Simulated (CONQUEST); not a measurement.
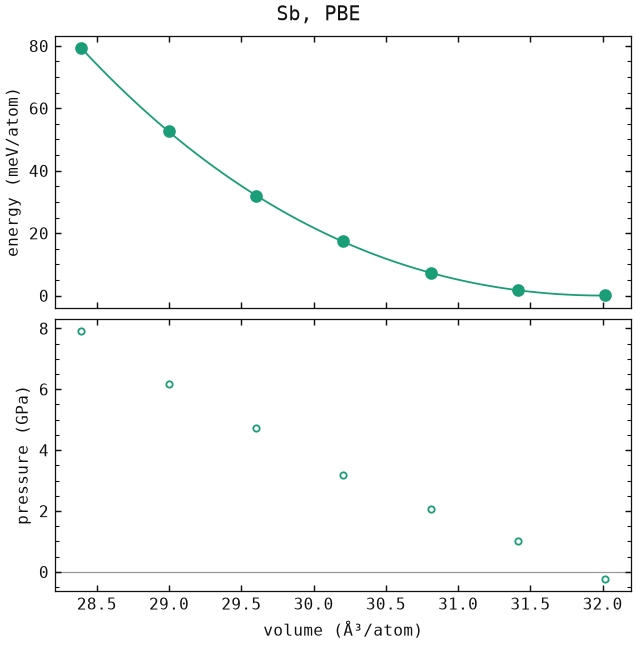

**Figure.** Energy and pressure against volume for Sb, space group R-3m (No. 166).

A third-order Birch–Murnaghan fit gives V0 = 32.01 Å³/atom, B0 = 48.2 GPa and B′ = 5.4. The energy falls from 79.22 meV/atom at volume 28.39 Å³/atom to 0.03 meV/atom at 32.02 Å³/atom. The pressure falls from 7.91 GPa at volume 28.39 Å³/atom to −0.22 GPa at 32.02 Å³/atom, and changes sign near 31.91 Å³/atom.

How it was computed, with CONQUEST 1.3: DFT in numerical atomic orbitals with pseudopotentials, no spin polarisation; energies at scaled volumes of the given cell, shape and fractions fixed, counted from the fit's minimum, third-order Birch-Murnaghan fit. Level: PBE.

- k mesh: 6×4×3
- occupations: Fermi–Dirac
- smearing width: 0.05 eV
- potentials: PseudoDojo NC PBE
- program settings: basis DZP, grid points 48,72,108

Cell as given: a = 4.308 Å, b = 7.462 Å, c = 11.274 Å, α = 90.00°, β = 90.00°, γ = 90.00°; 12 atoms.

Note: the fit and the printed pressures don't fully agree, or the minimum lies near the end of the range; shape and atomic fractions are frozen while scaling, which makes layered, chain and framework solids too stiff.

The PBE equation of state behind this needed 9.6 min of wall time on one thread of Intel Xeon 6975P-C (Granite Rapids). The host was shared with other jobs.
